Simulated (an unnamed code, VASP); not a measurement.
## Fe2O3 (Hematite) in two plane-wave programs

Aim: how closely do two programs agree when they are given the same cell, functional and k mesh? The cell comes out of the VASP series on this material, whose earlier steps may have relaxed, scaled or displaced it; both programs get it as it stands.

Calculated with the unnamed code; plane waves, with VASP 6.6.1 beside it; zone-centre phonons at PBEsol, DFT+U.

## (1) Starting point

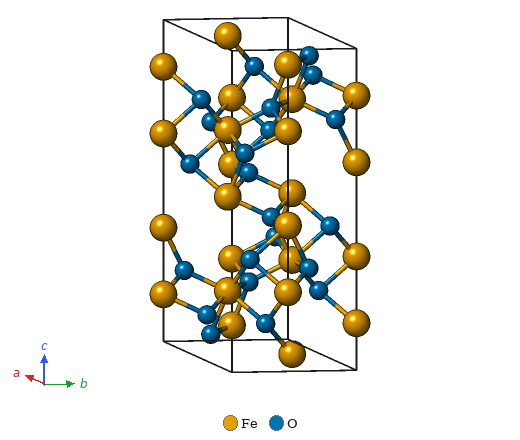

The cell as given, from a free direction (iron orange, oxygen blue). This picture shows the conventional cell, with its axes. Some periodic images of atoms are drawn too.

## (2) the unnamed code: zone-centre phonons, PBEsol, DFT+U

The unnamed code runs on its default PAW (the set named soft_2) files.

Second derivatives magnify differences that forces hide, and they need a tight electronic threshold.

The input, input.yaml:

```yaml
crystal:
  lattice:
    - [2.5344226858, 1.4632496199, 4.5638943523]
    - [-2.5344226858, 1.4632496199, 4.5638943523]
    - [0.0, -2.9264992398, 4.5638943523]
  atoms:
    - { symbol: Fe, position: [0.3536889577, 0.3536889577, 0.3536889577], spin: 4.336 }
    - { symbol: Fe, position: [0.1463110423, 0.1463110423, 0.1463110423], spin: 4.336 }
    - { symbol: Fe, position: [0.6463110423, 0.6463110423, 0.6463110423], spin: 4.336 }
    - { symbol: Fe, position: [0.8536889577, 0.8536889577, 0.8536889577], spin: 4.336 }
    - { symbol: O, position: [0.5540698214, 0.9459301786, 0.25], spin: 0.37 }
    - { symbol: O, position: [0.25, 0.5540698214, 0.9459301786], spin: 0.37 }
    - { symbol: O, position: [0.9459301786, 0.25, 0.5540698214], spin: 0.37 }
    - { symbol: O, position: [0.4459301786, 0.0540698214, 0.75], spin: 0.37 }
    - { symbol: O, position: [0.75, 0.4459301786, 0.0540698214], spin: 0.37 }
    - { symbol: O, position: [0.0540698214, 0.75, 0.4459301786], spin: 0.37 }
hamiltonian:
  xc: pbesol
  pseudopotentials: { kind: paw }
  hubbard: { sites: [{ species: Fe, l: d, u_eff: 4.0 }] }
magnetization:
  spin_polarized: true
kpoints:
  mp_grid: { grid: [7, 7, 7] }
scf:
  occupations: { method: gaussian, width: 0.05 }
phonons:
  method: dfpt
  qpoints: [[0, 0, 0]]
```

The run is started by

```sh
dft run input.yaml --threads 4 --pin off --max-ram 9216MiB --backend cpu --events-out ev --progress --plain --runs-dir out
```

Numbers of over 12 decimals in the logs are rounded to 6 here.

The program printed:

```text
Warning: where an SCF of this run starts from atoms to list the orders of its open shells, Fe (sites 0, 1, 2, 3, from 0) starts with 4.00 μB on its 3d shell, in the place of the 4.34 μB that the deck gives it: its open shells can hold no more by Hund's first rule. To start from spheres of the given moment, type scf.initial_density.shell_occupations: []
Fe: projections on atomic orbitals take those of the free atom [Ne] 3s2 3p6 3d6 4s2, of charge +0.00 (hamiltonian.pseudopotentials.projection_atoms); the dataset's partial waves leave at most 1.1e-6 of an orbital's norm unspanned inside its sphere
O: projections on atomic orbitals take those of the free atom [He] 2s2 2p4, of charge +0.00 (hamiltonian.pseudopotentials.projection_atoms); the dataset's partial waves leave at most 1.9e-8 of an orbital's norm unspanned inside its sphere
Engine: dft, aarch64-unknown-linux-gnu
Pseudopotentials: kind: paw
Pseudopotential: Fe, paw, valence charge 16, recommended cutoff 420 eV (normal), Fe.paw
Pseudopotential: O, paw, valence charge 6, recommended cutoff 420 eV (normal), O.paw
Functional definition: PBEsol
  exchange = pbesol_x
  correlation = pbesol_c
Crystal: 10 atoms, lattice volume = 101.551 Å³
Basis set: ecut = 420 eV, 1971 PW (Γ), exchange–correlation on 80×80×80 points (8 copies of the dense FFT grid, shifted against one another)
Bands: 72, of which v1, the nominal top of the filled ones, is band 50 counted from 1 (49 counted from 0)
Symmetry: 12 space group operations
Space group: R-3c (ITA 167), of the structure as read, at distance tolerance 4.7e-5 Å
Magnetic group: BNS 167.103 (UNI 1333), of the structure as read, at distance tolerance 4.7e-5 Å
k-points: 44 of 343
Non-local potential: Fe, projectors of the file, l = 0: 3, l = 1: 2, l = 2: 3, l = 3: 1
Non-local potential: O, projectors of the file, l = 0: 2, l = 1: 2, l = 2: 1
PAW form: soft (Blöchl's): semilocal exchange-correlation on the pseudo side does not see the compensation charge
PAW frozen core: Fe, regenerated for the run's functional, and the local potential with it (the file was generated under x = pbe(κ = 0.804, μ = 0.219515), c = pbe(β = 0.066725))
PAW frozen core: O, regenerated for the run's functional, and the local potential with it (the file was generated under x = pbe(κ = 0.804, μ = 0.219515), c = pbe(β = 0.066725))
PAW one-centre angular grid: Fe, 590 points (default); XC on 64 Gauss nodes
PAW one-centre angular grid: O, 110 points (default); XC on 64 Gauss nodes
Initial density: superposition of atomic densities (chi_scale 0.1, normalization cell, long waves kept (reshape's long-wave potential 0.01 eV rms))
Starting moments: Σ|m| = 19.564 μB on 10 of 10 sites
Initial wavefunctions: pseudopotential atomic-orbital guess
Functional: x = pbesol(κ = 0.804, μ = 0.123457), c = pbesol(β = 0.046)
SCF 1 converged in 15 iterations: F = -21149.712289 eV  dr2 = 1.08e-8
  greatest PAW one-centre occupation: 1.002 electrons in one spin orbital (limit 2), on the Fe atom at site 3 (counted from 0), in its partial waves of l = 1
k-points: 172 of 343 (irreducible under 1 space group operation, time reversal used)
Initial density: read from a saved state, or passed on in memory by an earlier SCF of this step, an earlier step, the calling program or the single point that the run made first
Stability of the state it starts from, as read at its close in the collinear treatment: not read negative (Ritz values of 1 − χ₀K, real part plus size of imaginary part, from 0.72 to 1.0, by its mixing steps under the symmetry group of the SCF that read it); its run was given moments
Starting moments: Σ|m| = 19.564 μB on 10 of 10 sites; this step starts from the density that it was given
iter 1 solved again at ethr=3.49e-8 eV; its pass at ethr=3.10e-3 eV (dr2=3.49e-5 eV) is discarded
SCF iter   1: F=—  HF=-21149.712288 eV  |F-HF|=—  |Δ(HF+E_count)|=         —  Δρ=2.72e-6 (↑1.13e-6 ↓2.72e-6)  dr2=9.51e-9  dr2_m=1.06e-9  M=20.000 μB ∫|m|=20.000 μB  β_m=0.30  ethr=3.49e-8  ⟨swp⟩=3.7  Hψ=159340  notcnv=0
preconditioner: auto → Resta (q_TF=auto, 2.721 Å⁻¹)  ε∞=5.8  [insulator: Δε(μ)=0.762 eV  Ē_g=13.858 eV  σ=0.050 eV  W_gap=1.00  n_scr=32 (ndim 8)  ℏωp=30.4 eV  f_vac=0.025  D(μ)=0.00/eV (n_scr^D=0)  ε∞_Penn≈5.8]
spin=Collinear: Resta preconditioning applied to the charge; magnetization (m = ρ↑ − ρ↓) channel mixes plain (no charge-response kernel on spin).
SCF iter   2: F=—  HF=-21149.712289 eV  |F-HF|=—  |Δ(HF+E_count)|=   6.43e-7  Δρ=1.69e-6 (↑6.65e-7 ↓1.69e-6)  dr2=3.63e-9  dr2_m=6.44e-10  M=20.000 μB ∫|m|=20.000 μB  β_m=0.54  ethr=9.51e-12  ⟨swp⟩=2.6  Hψ=43611  notcnv=0
SCF iter   3: F=—  HF=-21149.712289 eV  |F-HF|=—  |Δ(HF+E_count)|=   1.82e-9  Δρ=7.73e-7 (↑4.07e-7 ↓7.73e-7)  dr2=1.09e-9  dr2_m=8.54e-11  M=20.000 μB ∫|m|=20.000 μB  β_m=0.60  ethr=3.63e-12  ⟨swp⟩=2.3  Hψ=31043  notcnv=0
SCF iter   4: F=—  HF=-21149.712289 eV  |F-HF|=—  |Δ(HF+E_count)|=  3.67e-10  Δρ=2.40e-7 (↑1.53e-7 ↓2.40e-7)  dr2=1.15e-10  dr2_m=9.98e-12  M=20.000 μB ∫|m|=20.000 μB  β_m=0.80  ethr=1.09e-12  ⟨swp⟩=2.2  Hψ=34207  notcnv=0
SCF iter   5: F=—  HF=-21149.712289 eV  |F-HF|=—  |Δ(HF+E_count)|=  7.28e-11  Δρ=1.05e-7 (↑7.58e-8 ↓1.05e-7)  dr2=2.93e-11  dr2_m=3.05e-12  M=20.000 μB ∫|m|=20.000 μB  β_m=0.84  ethr=1.00e-12  ⟨swp⟩=1.0  Hψ=24768  notcnv=0
SCF iter   6: F=-21149.712289 eV  HF=-21149.712289 eV  |F-HF|=7.28e-12  |Δ(HF+E_count)|=  1.46e-11  Δρ=4.05e-8 (↑2.80e-8 ↓4.05e-8)  dr2=4.42e-12  dr2_m=8.27e-14  M=20.000 μB ∫|m|=20.000 μB  ethr=1.00e-12  ⟨swp⟩=5.1  Hψ=80951  notcnv=0
SCF 2 converged in 6 iterations: F = -21149.712289 eV  dr2 = 4.42e-12
NSCF: frozen V_eff on 44 k-points
NSCF: frozen V_eff on 44 k-points
DFPT response loops at q = (0, 0, 0) (fractional): preconditioner auto → Resta (q_TF=auto, 2.721 Å⁻¹)  ε∞=5.5 (no band partly filled); β = 1.00, the filter's whole step (`scf.mixing.beta` (0.30) is not read by the response loops at its default; to damp them type it under 1.00, their step now; it binds the ground state too); Anderson in place of MSR1
SCF converged after 6 iterations
Magnetization: 20.0000 μB (60.0000 up, 40.0000 down)
Absolute magnetization: 20.0000 μB (∫|ρ↑−ρ↓|, with the PAW one-centre terms)
Spin contamination: 0.0121 ħ² per cell (⟨S²⟩ above its minimum at these occupations)
Per-site moments (μB) at R_I (Å): [(3.923718, 0.811581), (3.923718, 0.811581), (3.923718, 0.811581), (3.923718, 0.811581), (0.399376, 0.811581), (0.399376, 0.811581), (0.399376, 0.811581), (0.399376, 0.811581), (0.399376, 0.811581), (0.399376, 0.811581)]
Free energy (F): -21149.712289 eV
Harris-Foulkes:  -21149.712289 eV  (|F-HF|=7.28e-12)
Internal energy: -21149.712289 eV  (E = F + TS)
E sigma→0 (E₀):  -21149.712289 eV
Fermi energy:    11.492666 eV
--- Per-component energies (eV) ---
  E_band       = -1392.137825
  E_kinetic    = 2383.650413
  E_local      = -12146.269550  (includes V_loc(G=0)·N_el)
  E_nonlocal   = 1198.051469
  E_hartree    = 4873.606855
  E_xc         = -890.409362
  E_vxc        = -1146.663799  (∫ρ·V_xc dr)
  E_hubbard    = 5.164833  (on-site DFT+U / exact-exchange correction)
  E_vhub       = -35.955856  (the Hubbard potential's part of the band-sum identity)
  E_paw        = -6252.690509  (= ΣΔE_a)
  E_vpaw       = -1392.181973  (= ΣTr[D̂ρ^β])
  E_aug_tail   = 0.017892  (compensation charges beyond the density's cutoff)
  E_ewald      = -10321.762865
  E_core_change = 0.928534  (= ΣΔE_core)
  E_smearing   = -0.000000  (= −TS)
  E_closure    = 0.000000  (closes the sum)
  Σ components = -21149.712289   (vs F -21149.712289, Δ=0.00e0)
--- Band table (eV; the first three rows and the last of 344) ---
  k-point 0 ↑: bands = [... 46 lower, 6.8443, 7.4790, 7.6271, 8.2264, 8.2264, 9.6268, 9.6268, 9.6944, ... 18 higher]
  k-point 1 ↑: bands = [... 46 lower, 6.8795, 7.6995, 7.7612, 8.3039, 8.3644, 9.2789, 9.5119, 9.5375, ... 18 higher]
  k-point 2 ↑: bands = [... 46 lower, 7.3281, 8.0348, 8.1211, 8.2502, 8.5016, 9.0334, 9.2228, 9.3968, ... 18 higher]
  k-point 171 ↓: bands = [... 46 lower, 12.8604, 12.8644, 12.9095, 12.9699, 13.0068, 13.0937, 13.6102, 13.6784, ... 18 higher]
Occupation matrices written to <dir>
--- Phonons (Γ-DFPT): 5 representative perturbations + reference (Σ response iterations 38) ---
  ASR residual: 3.940e-5 → 0.000e0 eV/Å²; symmetrization residual: 1.107e-6 eV/Å²
  ASR residual per site (eV/Å²): 3.02e-5 3.02e-5 3.02e-5 3.02e-5 3.94e-5 3.94e-5 3.94e-5 3.94e-5 3.94e-5 3.94e-5
  Γ frequencies (cm⁻¹): 0.00 0.00 0.00 173.34 226.18 229.55 229.55 233.15 233.15 271.47 271.47 273.17 295.03 295.03 311.75 311.75 354.71 387.22 409.92 409.92 424.85 424.85 489.35 497.19 504.93 504.93 580.26 580.26 591.53 666.54
  non-analytic LO–TO correction: not included (Born effective charges unavailable; polar crystals: no LO–TO splitting at Γ)
--- Phonons (arbitrary-q DFPT): 1 explicit q-point ---
  q = [0, 0, 0] (of the zone-centre solve; hermiticity 1.56e-7, symmetrization 2.02e-10): -0.00 -0.00 -0.00 173.34 226.18 229.55 229.55 233.15 233.15 271.47 271.47 273.17 295.03 295.03 311.75 311.75 354.71 387.22 409.92 409.92 424.85 424.85 489.35 497.19 504.93 504.93 580.26 580.26 591.53 666.54
  sum rule: each row above includes the acoustic sum rule's correction from the zone centre's row sums; it moved no ω² by more than (0.82 cm⁻¹)²
```

It took 9 min on 4 threads of Arm Neoverse V1, shared host; peak memory 5.9 GiB; 33 min of CPU time.

The column dr2 measures how far the density is from self-consistency, as an energy; F and HF (Harris–Foulkes) agree once it is small.

(Part 1 of 3 ends here.)

[Lines on the potential files, build, host, timing and source positions are cut from VASP's logs without a mark.]

[Logs are printed without paths, hosts, clocks, repeated set-up lines and the standing remarks that a program may print on its own settings, such as how far it seeks lower states.]

[Hosts, paths, dates, database ids (printed as entryN), source tags and the programs' standing remarks are cut or masked in the printed files.]
